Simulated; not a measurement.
**Cu$_{8}$Pd: geometry relaxation (part 1 of 2)**

The run: geometry relaxation of Cu$_{8}$Pd (slab, 9 atoms in the cell). Method and program: DFT PBE+D3(BJ), scalar-relativistic, plane waves, PAW, no spin polarisation.

The structure derives from an entry of the Crystallography Open Database. The input holds or restrains some coordinates. Forces given for the steps count only the free coordinates. Figures and captions count atoms from 1; the log counts them from 0 in places.

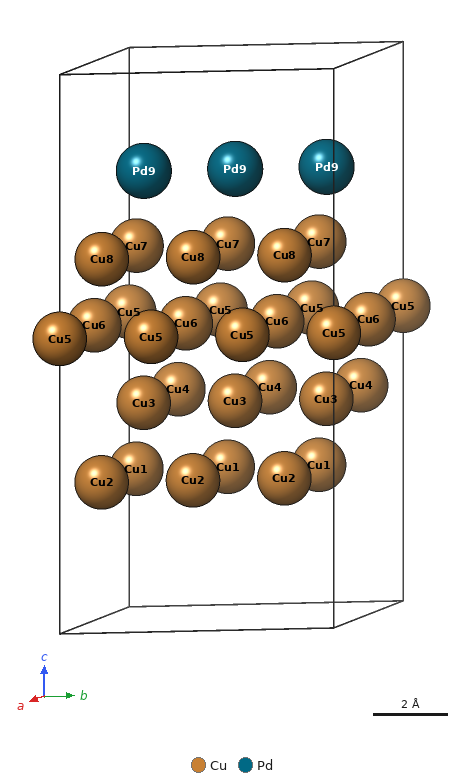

The structure as given in the input (spheres-only view of the 1 × 3 repeat of the cell, with the vacuum cut short, seen slightly off an axis; atoms are numbered from 1 in the order of the input). An atom can appear more than once, as a periodic image.

## The input
```yaml
crystal:
  lattice:
    - [5.0393684009, 0.0, 0.0]
    - [-1.2598421002, 2.1821105271, 0.0]
    - [0.0, 0.0, 25.1719406041]
  atoms:
    - { symbol: Cu, position: [0.3333333333, 0.3333333333, 0.3376775805] }
    - { symbol: Cu, position: [0.8333333333, 0.3333333333, 0.3376775805] }
    - { symbol: Cu, position: [0.6666666667, 0.6666666667, 0.4194080107] }
    - { symbol: Cu, position: [0.1666666667, 0.6666666667, 0.4194080107] }
    - { symbol: Cu, position: [0.0007360108, 0.0018925829, 0.501129917] }
    - { symbol: Cu, position: [0.5007360108, 0.0018925829, 0.501129917] }
    - { symbol: Cu, position: [0.3342460165, 0.3358742477, 0.5829999835] }
    - { symbol: Cu, position: [0.8342460165, 0.3358742477, 0.5829999835] }
    - { symbol: Pd, position: [0.6675793498, 0.669207581, 0.6743715641] }
basis:
  ecutwfc: 420
kpoints:
  mp_grid: { grid: [7, 13, 1] }
hamiltonian:
  xc: pbe
  dispersion: d3bj
scf:
  occupations: { method: gaussian, width: 0.1 }
output:
  forces: true
  eigenvalues: true
  write_density: true
  write_potential: true
  elf: true
  volumetric_format: npy
relax:
  adjacent_minimum: "off"
  f_tol: 0.03
  max_steps: 70
  constraints: [{ sites: [0, 1, 2, 3] }]
efield:
  axis: 3
  dipole_correction: true
```

Run on 2 threads of Intel Xeon @ 2.50GHz (Skylake/Cascade Lake), 189 GiB of memory available, shared host.

Command:
```bash
dft run input.yaml --threads 2 --pin off --max-ram 5120MiB --backend cpu --events-out ev --progress --plain --runs-dir out
```

## Log
```
Engine: dft, x86_64-unknown-linux-gnu
Pseudopotentials: kind: paw
Pseudopotential: Cu, paw, valence charge 19, recommended cutoff 420 eV (normal), Cu.paw
Pseudopotential: Pd, paw, valence charge 18, recommended cutoff 420 eV (normal), Pd.paw
Functional definition: PBE
  parameter kappa = 0.804
  parameter beta = 0.06672455060314922
  exchange = pbe_x(kappa = kappa, mu = beta*pi^2/3)
  correlation = pbe_c(beta = beta)
Crystal: 9 atoms, lattice volume = 276.802 Å³
Basis set: ecut = 420 eV, 5455 PW (Γ), exchange–correlation on 72×36×360 points (8 copies of the dense FFT grid, shifted against one another)
Bands: 102, of which v1, the nominal top of the filled ones, is band 85 counted from 1 (84 counted from 0)
Symmetry: 1 space group operations
Space group: P1 (ITA 1), of the structure as read, at distance tolerance 6.5e-5 Å
k-points: 46 of 91 (time reversal used)
Non-local potential: Cu, projectors of the file, l = 0: 3, l = 1: 2, l = 2: 3, l = 3: 1
Non-local potential: Pd, projectors of the file, l = 0: 2, l = 1: 2, l = 2: 2, l = 3: 1
PAW form: soft (Blöchl's): semilocal exchange-correlation on the pseudo side does not see the compensation charge
PAW one-centre angular grid: Cu, 590 points (default); XC on 64 Gauss nodes
PAW one-centre angular grid: Pd, 590 points (default); XC on 64 Gauss nodes
Initial density: superposition of atomic densities (neutral atoms: chi_scale 0, normalization atom), corrected by the library's trained network
Initial wavefunctions: pseudopotential atomic-orbital guess
Functional: x = pbe(κ = 0.804, μ = 0.2195149727645171), c = pbe(β = 0.06672455060314922)
SCF iter   1: F=—  HF=-59975.870699 eV  |F-HF|=—  |Δ(HF+E_count)|=         —  Δρ=4.64e-3  dr2=7.02e-1  ethr=1.77e-3  p=0.028 e·Å  D=1.85e-2 V/Å  ΔV_dip=-0.47 eV  dr2_dipole=2.05e-1  V_vac-E_F(+/−)=4.26/4.72 eV  ⟨swp⟩=7.5  Hψ=19550  notcnv=0  defer=208
efield: sawtooth ramp at fractional position 0.9560 (placed from the atoms, in the widest stretch of the axis that holds none; the zero of the levels goes with the place), width 0.1000; the density the first Hamiltonian is built on has a dipole p = 0.028 e·Å; the dipole correction subtracts the counter field D = 1.85e-2 V/Å, which shifts the + side's vacuum level by -0.47 eV against the − side's; the planar-averaged density in the ramp window peaks in size at 7.3e-5 e/Å³
preconditioner: auto → LDOS  [metal: Δε(μ)=0.012 eV  Ē_g=8.155 eV  σ=0.100 eV  W_gap=0.07  n_scr=60 (ndim 8)  ℏωp=22.1 eV  f_vac=0.566  D(μ)=4.80/eV (n_scr^D=32)  β→1.0]
SCF iter   2: F=—  HF=-59975.870132 eV  |F-HF|=—  |Δ(HF+E_count)|=   5.67e-4  Δρ=4.45e-3  dr2=1.64e-1  ethr=4.13e-4  p=0.003 e·Å  D=1.96e-3 V/Å  ΔV_dip=-0.05 eV  dr2_dipole=4.74e-2  V_vac-E_F(+/−)=4.87/4.92 eV  ⟨swp⟩=2.1  Hψ=6525  notcnv=0  defer=497
SCF iter   3: F=—  HF=-59975.860183 eV  |F-HF|=—  |Δ(HF+E_count)|=   9.95e-3  Δρ=2.07e-3  dr2=9.19e-3  ethr=9.67e-5  p=0.011 e·Å  D=7.44e-3 V/Å  ΔV_dip=-0.19 eV  dr2_dipole=1.16e-3  V_vac-E_F(+/−)=4.67/4.86 eV  ⟨swp⟩=2.0  Hψ=6493  notcnv=0  defer=497
SCF iter   4: F=—  HF=-59975.860252 eV  |F-HF|=—  |Δ(HF+E_count)|=   6.94e-5  Δρ=1.46e-3  dr2=5.55e-3  ethr=5.41e-6  p=0.014 e·Å  D=9.10e-3 V/Å  ΔV_dip=-0.23 eV  dr2_dipole=3.04e-4  V_vac-E_F(+/−)=4.63/4.86 eV  ⟨swp⟩=3.0  Hψ=9477  notcnv=0  defer=467
SCF iter   5: F=—  HF=-59975.859869 eV  |F-HF|=—  |Δ(HF+E_count)|=   3.83e-4  Δρ=4.93e-4  dr2=8.09e-4  ethr=3.26e-6  p=0.013 e·Å  D=8.78e-3 V/Å  ΔV_dip=-0.22 eV  dr2_dipole=3.82e-5  V_vac-E_F(+/−)=4.64/4.87 eV  ⟨swp⟩=2.1  Hψ=5527  notcnv=0  defer=465
SCF iter   6: F=—  HF=-59975.859953 eV  |F-HF|=—  |Δ(HF+E_count)|=   8.45e-5  Δρ=1.32e-4  dr2=5.12e-5  ethr=4.76e-7  p=0.013 e·Å  D=8.60e-3 V/Å  ΔV_dip=-0.22 eV  dr2_dipole=2.16e-6  V_vac-E_F(+/−)=4.65/4.87 eV  ⟨swp⟩=2.2  Hψ=6365  notcnv=0  defer=463
SCF iter   7: F=-59975.859976 eV  HF=-59975.859975 eV  |F-HF|=1.02e-6  |Δ(HF+E_count)|=   2.18e-5  Δρ=6.09e-5  dr2=8.53e-6  ethr=1.32e-8  p=0.013 e·Å  D=8.65e-3 V/Å  ΔV_dip=-0.22 eV  dr2_dipole=1.69e-6  V_vac-E_F(+/−)=4.65/4.87 eV  ⟨swp⟩=22.5  Hψ=54551  notcnv=0
WARN: dispersion: an atom stands within reach of a switch of its C6 between two reference coordination numbers of its element: through that C6 alone, e_disp changes by 0.025 eV or more while the distances to its neighbours run over a stretch of 0.05 Å that contains this geometry (sites counted from 0 in the run's list of atoms or, in a supercell that it derives, in that cell's: here a list of 9) — site 8 (Pd): coordination number 3.701 (about 3.41 to 3.99 with every neighbour 0.05 Å farther or nearer), switch near 3.786 between the references 1.863 (weight 0.93) and 5.710 (weight 0.07), e_disp changing by some 0.03 eV. This is how the published method behaves, and the energy and the forces stay consistent. Where you compare this geometry's total energy with another's, compare their components.e_disp too, and, where the geometries are yours to choose, keep both on one side of the switch, which a site's coordination number tells: a relaxation that ends in reach of it can search the other side under relax.adjacent_minimum: search, except where no move that the cell, the constraints and the symmetry allow carries the atom there
SCF 1 converged in 7 iterations: F = -59975.859976 eV  dr2 = 8.53e-6
  greatest PAW one-centre occupation: 1.000 electrons in one spin orbital (limit 2), on the Cu atom at site 6 (counted from 0), in its partial waves of l = 0
relax step   1: F+E_penalty+E_count = -59975.85997630 eV  Δ(F+E_penalty+E_count) = +0.000e0 eV  max|allowed force component| = 1.015e0 eV/Å  Δτ_max = 0.0000 Å  (7 SCF iters, dr2 threshold 2.25e-5 eV, accepted)
Initial density: handed on by an earlier stage of this run
Initial wavefunctions: those handed on with the density
iter 1 solved again at ethr=6.72e-4 eV; its pass at ethr=3.10e-3 eV (dr2=1.14e0 eV) is discarded
SCF iter   1: F=—  HF=-59976.047502 eV  |F-HF|=—  |Δ(HF+E_count)|=         —  Δρ=1.17e-2  dr2=9.80e-1  ethr=6.72e-4  p=0.013 e·Å  D=8.64e-3 V/Å  ΔV_dip=-0.22 eV  dr2_dipole=2.69e-1  V_vac-E_F(+/−)=4.58/4.80 eV  ⟨swp⟩=1.1  Hψ=15144  notcnv=0  defer=495
efield: sawtooth ramp at fractional position 0.9560 (handed on by an earlier solve), width 0.1000; the density the first Hamiltonian is built on has a dipole p = 0.013 e·Å; the dipole correction subtracts the counter field D = 8.64e-3 V/Å, which shifts the + side's vacuum level by -0.22 eV against the − side's; the planar-averaged density in the ramp window peaks in size at 2.8e-5 e/Å³
preconditioner: auto → LDOS  [metal: Δε(μ)=0.026 eV  Ē_g=8.320 eV  σ=0.100 eV  W_gap=0.14  n_scr=60 (ndim 8)  ℏωp=22.1 eV  f_vac=0.571  D(μ)=4.51/eV (n_scr^D=26)  β→1.0]
SCF iter   2: F=—  HF=-59976.026498 eV  |F-HF|=—  |Δ(HF+E_count)|=   2.10e-2  Δρ=5.37e-3  dr2=1.43e-1  ethr=5.77e-4  p=-0.002 e·Å  D=-1.38e-3 V/Å  ΔV_dip=0.03 eV  dr2_dipole=9.99e-3  V_vac-E_F(+/−)=4.92/4.88 eV  ⟨swp⟩=2.0  Hψ=6839  notcnv=0  defer=495
SCF iter   3: F=—  HF=-59976.012159 eV  |F-HF|=—  |Δ(HF+E_count)|=   1.43e-2  Δρ=3.17e-3  dr2=4.44e-2  ethr=8.40e-5  p=0.024 e·Å  D=1.54e-2 V/Å  ΔV_dip=-0.39 eV  dr2_dipole=7.69e-4  V_vac-E_F(+/−)=4.49/4.88 eV  ⟨swp⟩=3.0  Hψ=8184  notcnv=0  defer=502
SCF iter   4: F=—  HF=-59976.004107 eV  |F-HF|=—  |Δ(HF+E_count)|=   8.05e-3  Δρ=1.36e-3  dr2=3.49e-3  ethr=2.61e-5  p=0.017 e·Å  D=1.11e-2 V/Å  ΔV_dip=-0.28 eV  dr2_dipole=1.36e-4  V_vac-E_F(+/−)=4.60/4.87 eV  ⟨swp⟩=2.1  Hψ=6970  notcnv=0  defer=508
SCF iter   5: F=—  HF=-59976.003251 eV  |F-HF|=—  |Δ(HF+E_count)|=   8.56e-4  Δρ=2.52e-4  dr2=9.14e-5  ethr=2.05e-6  p=0.016 e·Å  D=1.03e-2 V/Å  ΔV_dip=-0.26 eV  dr2_dipole=3.27e-7  V_vac-E_F(+/−)=4.62/4.88 eV  ⟨swp⟩=2.9  Hψ=8681  notcnv=0  defer=506
SCF iter   6: F=—  HF=-59976.003524 eV  |F-HF|=—  |Δ(HF+E_count)|=   2.73e-4  Δρ=1.22e-4  dr2=3.90e-5  ethr=3.79e-8  p=0.016 e·Å  D=1.05e-2 V/Å  ΔV_dip=-0.27 eV  dr2_dipole=3.66e-6  V_vac-E_F(+/−)=4.61/4.88 eV  ⟨swp⟩=21.9  Hψ=53851  notcnv=0
SCF iter   7: F=—  HF=-59976.003632 eV  |F-HF|=—  |Δ(HF+E_count)|=   1.07e-4  Δρ=6.39e-5  dr2=1.04e-5  ethr=2.29e-8  p=0.016 e·Å  D=1.07e-2 V/Å  ΔV_dip=-0.27 eV  dr2_dipole=3.26e-7  V_vac-E_F(+/−)=4.61/4.88 eV  ⟨swp⟩=17.0  Hψ=49418  notcnv=0
SCF iter   8: F=-59976.003656 eV  HF=-59976.003658 eV  |F-HF|=1.96e-6  |Δ(HF+E_count)|=   2.57e-5  Δρ=3.24e-5  dr2=3.56e-6  ethr=6.10e-9  p=0.017 e·Å  D=1.08e-2 V/Å  ΔV_dip=-0.27 eV  dr2_dipole=2.87e-7  V_vac-E_F(+/−)=4.61/4.88 eV  ⟨swp⟩=15.9  Hψ=43093  notcnv=0
SCF 2 converged in 8 iterations: F = -59976.003656 eV  dr2 = 3.56e-6
relax step   2: F+E_penalty+E_count = -59976.00365557 eV  Δ(F+E_penalty+E_count) = -1.437e-1 eV  max|allowed force component| = 2.718e-1 eV/Å  Δτ_max = 0.1950 Å  (8 SCF iters, dr2 threshold 6.44e-5 eV, accepted)
[... from here on the SCF iterations and repeated set-up lines of each step are left out, up to the last step ...]
SCF 3 converged in 11 iterations: F = -59976.013949 eV  dr2 = 2.73e-9
relax step   3: F+E_penalty+E_count = -59976.01394903 eV  Δ(F+E_penalty+E_count) = -1.029e-2 eV  max|allowed force component| = 1.848e-1 eV/Å  Δτ_max = 0.0643 Å  (11 SCF iters, dr2 threshold 4.62e-6 eV, accepted)
SCF 4 converged in 10 iterations: F = -59976.024384 eV  dr2 = 7.61e-8
relax step   4: F+E_penalty+E_count = -59976.02438425 eV  Δ(F+E_penalty+E_count) = -1.044e-2 eV  max|allowed force component| = 8.923e-2 eV/Å  Δτ_max = 0.1244 Å  (10 SCF iters, dr2 threshold 2.45e-6 eV, accepted)
SCF 5 converged in 10 iterations: F = -59976.027942 eV  dr2 = 1.48e-8
relax step   5: F+E_penalty+E_count = -59976.02794194 eV  Δ(F+E_penalty+E_count) = -3.558e-3 eV  max|allowed force component| = 5.468e-2 eV/Å  Δτ_max = 0.1199 Å  (10 SCF iters, dr2 threshold 1.86e-6 eV, accepted)
SCF 6 converged in 11 iterations: F = -59976.033471 eV  dr2 = 2.73e-8
relax step   6: F+E_penalty+E_count = -59976.03347097 eV  Δ(F+E_penalty+E_count) = -5.529e-3 eV  max|allowed force component| = 2.521e-2 eV/Å  Δτ_max = 0.2000 Å  (11 SCF iters, accepted)
SCF 7 converged in 10 iterations: F = -59976.038455 eV  dr2 = 6.72e-8
relax step   7: F+E_penalty+E_count = -59976.03845489 eV  Δ(F+E_penalty+E_count) = -4.984e-3 eV  max|allowed force component| = 1.102e-1 eV/Å  Δτ_max = 0.1950 Å  (10 SCF iters, accepted)
SCF 8 converged in 11 iterations: F = -59976.040608 eV  dr2 = 1.47e-8
relax step   8: F+E_penalty+E_count = -59976.04060757 eV  Δ(F+E_penalty+E_count) = -2.153e-3 eV  max|allowed force component| = 7.230e-2 eV/Å  Δτ_max = 0.1938 Å  (11 SCF iters, dr2 threshold 2.58e-6 eV, accepted)
SCF 9 converged in 7 iterations: F = -59976.042808 eV  dr2 = 2.09e-6
relax step   9: F+E_penalty+E_count = -59976.04280758 eV  Δ(F+E_penalty+E_count) = -2.200e-3 eV  max|allowed force component| = 2.534e-2 eV/Å  Δτ_max = 0.0426 Å  (7 SCF iters, dr2 threshold 2.25e-6 eV, accepted)
iter 1 solved again at ethr=1.22e-9 eV; its pass at ethr=3.10e-3 eV (dr2=2.08e-6 eV) is discarded
SCF iter   1: F=—  HF=-59976.042818 eV  |F-HF|=—  |Δ(HF+E_count)|=         —  Δρ=2.83e-5  dr2=2.08e-6  ethr=1.22e-9  p=0.016 e·Å  D=1.02e-2 V/Å  ΔV_dip=-0.26 eV  dr2_dipole=3.42e-7  V_vac-E_F(+/−)=4.64/4.89 eV  ⟨swp⟩=1.0  Hψ=11224  notcnv=0
efield: sawtooth ramp at fractional position 0.9560 (handed on by an earlier solve), width 0.1000; the density the first Hamiltonian is built on has a dipole p = 0.016 e·Å; the dipole correction subtracts the counter field D = 1.02e-2 V/Å, which shifts the + side's vacuum level by -0.26 eV against the − side's; the planar-averaged density in the ramp window peaks in size at 1.6e-5 e/Å³
preconditioner: auto → LDOS  [metal: Δε(μ)=0.024 eV  Ē_g=8.317 eV  σ=0.100 eV  W_gap=0.13  n_scr=60 (ndim 8)  ℏωp=22.1 eV  f_vac=0.571  D(μ)=4.63/eV (n_scr^D=26)  β→1.0]
SCF iter   2: F=—  HF=-59976.042811 eV  |F-HF|=—  |Δ(HF+E_count)|=   6.74e-6  Δρ=7.07e-5  dr2=8.32e-6  ethr=1.22e-9  p=0.016 e·Å  D=1.02e-2 V/Å  ΔV_dip=-0.26 eV  dr2_dipole=1.17e-7  V_vac-E_F(+/−)=4.64/4.89 eV  ⟨swp⟩=2.0  Hψ=8096  notcnv=0
SCF iter   3: F=—  HF=-59976.042810 eV  |F-HF|=—  |Δ(HF+E_count)|=   1.37e-6  Δρ=1.42e-5  dr2=4.11e-7  ethr=1.22e-9  p=0.016 e·Å  D=1.02e-2 V/Å  ΔV_dip=-0.26 eV  dr2_dipole=3.10e-8  V_vac-E_F(+/−)=4.64/4.89 eV  ⟨swp⟩=2.0  Hψ=8095  notcnv=0
SCF iter   4: F=-59976.042810 eV  HF=-59976.042810 eV  |F-HF|=5.94e-8  |Δ(HF+E_count)|=   4.06e-9  Δρ=6.82e-6  dr2=7.73e-8  ethr=5.88e-11  p=0.016 e·Å  D=1.02e-2 V/Å  ΔV_dip=-0.26 eV  dr2_dipole=5.15e-10  V_vac-E_F(+/−)=4.64/4.89 eV  ⟨swp⟩=12.3  Hψ=38106  notcnv=0
SCF 10 converged in 4 iterations: F = -59976.042810 eV  dr2 = 7.73e-8
relax step  10: F+E_penalty+E_count = -59976.04280985 eV  Δ(F+E_penalty+E_count) = -2.274e-6 eV  max|allowed force component| = 2.533e-2 eV/Å  Δτ_max = 0.0000 Å  (4 SCF iters, accepted)
```

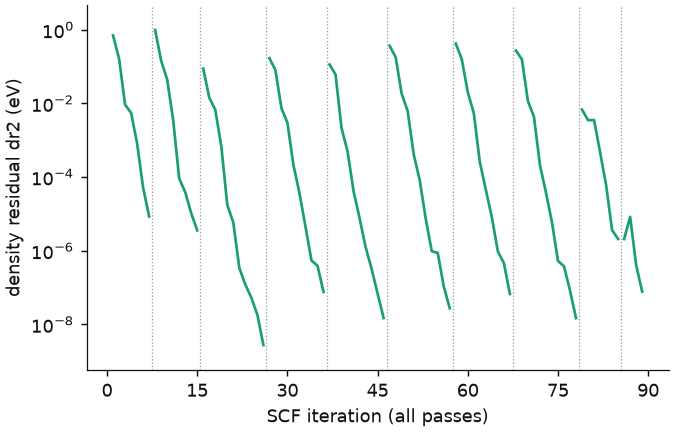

Convergence of the self-consistent field: density residual dr2 against the SCF iteration. The dotted lines part the SCF passes of the relaxation: geometry steps, rejected trials and re-solves on a re-selected basis. The 10 passes take 4 to 11 iterations each, 89 in all.

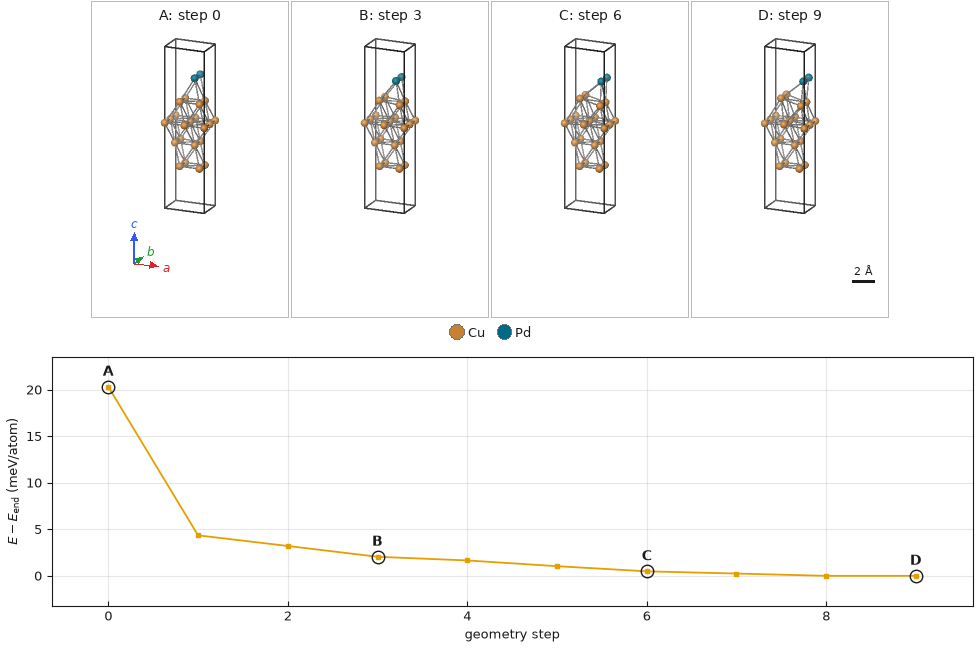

Frames of the restrained relaxation (ball-and-stick view of the 1 × 2 repeat of the cell, with the vacuum cut short, seen slightly off an axis) above the curves, on which the letters mark them (the first geometry is step 0 here and step 1 in the log).

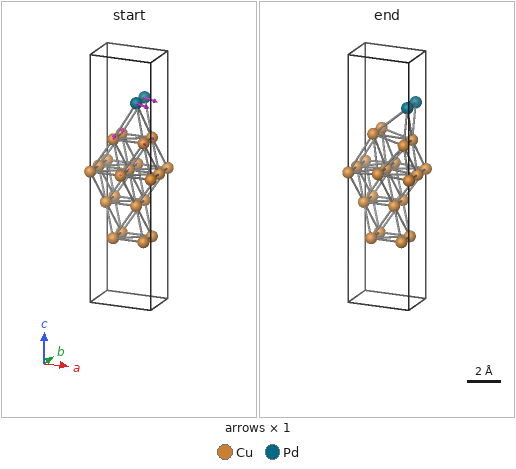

Before (left) and after (right) the restrained relaxation, at one scale (ball-and-stick view of the 1 × 2 repeat of the cell, with the vacuum cut short, seen slightly off an axis). The pink arrows give the displacements, at true length. Pd9 moves most: 0.87 Å. By element the largest moves are Pd 0.87 Å, Cu 0.37 Å. The cell stays as it was. Among the contacts that change: Cu7–Pd9 3.709 → 2.768 Å, Cu5–Cu7 2.523 → 2.926 Å, Cu8–Pd9 2.721 → 2.502 Å, Cu6–Cu7 2.522 → 2.702 Å. New bonds form: Cu7–Pd9 (3.71 → 2.77 Å). Among the angles that change: Cu8–Pd9–Cu8 55.2° → 60.5°, Cu7–Pd9–Cu8 55.2° → 58.9°, Cu8–Pd9–Pd9 62.4° → 59.8°. After 9 geometry steps the energy has fallen by 20.3 meV per atom. The largest force component goes from 1 to 0.025 eV/Å. (Atoms are counted from 1 in the order of the input.)

```
WARN: The output density's exchange-correlation potential varies sharply where the density is thin. Do not read a vacuum level from v_tot or v_xc, or from such a field of the output density. On a cell that repeats whose density bears no net charge and no dipole along the vacuum's axis use v_es (v_loc + v_h of the components); under efield.dipole_correction with no amplitude use v_es + v_field, which holds any external_charges[].barrier, or the levels of the report's work_function block, which leave it out; under a non-zero efield.amplitude the vacuum is tilted and has no level; on a cell that repeats and bears such a dipole with no correction it is tilted too, and efield.dipole_correction with no amplitude gives each side of its ramp a level where efield: is served; in a cell that repeats whose density bears a net charge (total_charge, or a fill off its count) it is curved and has none; of a slab under crystal.periodic whose density bears no net charge use v_es, which has a level on each side, short of where the two are joined; of another it falls or rises all the way out and has none; of a slab beside external_charges read slab_vacuum_level instead, which it has where they leave it neutral. The grid or the basis barely resolves most such structure, and the values can differ between equally converged runs; as a rule a tighter scf.convergence.dr2_threshold does not remove it. Where the density itself ripples (under the LDA too) a higher basis.ecutwfc lessens it. The files hold the spikes' plane waves up to the density's cutoff. Files: v_tot_of_output_density and the like, and their columns of v_z.tsv (output.write_potential); v_xc_of_output_density and the like, and their columns of v_comp_z.tsv (output.write_potential_components). Measured: with its Gaussian average of σ = 0.25 Å subtracted twice, the exchange-correlation potential is over 0.1 eV at 3 of the grid points where the equally averaged density (valence and model cores) is under 1e-3 e/Å³, and 0.134 eV at the most among them, at an averaged density of 9.0e-9 e/Å³. The input density's (outcome.potential() and, of a run that writes arrays, v_tot and v_xc) is over 0.1 eV, so measured, at 54 points of its own thin density, 0.134 eV at the most. See output.write_potential in the manual, Limitations
SCF converged after 4 iterations
Free energy (F): -59976.042810 eV
Harris-Foulkes:  -59976.042810 eV  (|F-HF|=5.94e-8)
Internal energy: -59976.019673 eV  (E = F + TS)
E sigma→0 (E₀):  -59976.031241 eV
Entropy (-TS):   -0.023137 eV (-2.571 meV/atom)
Fermi energy:    3.898101 eV
Dipole field:    D = 0.010131 V/Å  (p = 0.015497 e·Å, saw-weighted, corrected)
Work function:   Φ+ = 4.6389 eV   Φ− = 4.8940 eV
```

Run time: the PBE+D3(BJ) relaxation behind this (9 atoms in its input) took 34 min (wall time) on 2 threads of Intel Xeon at 2.5 GHz (Skylake/Cascade Lake). The machine was shared with other jobs. The program was a development build.
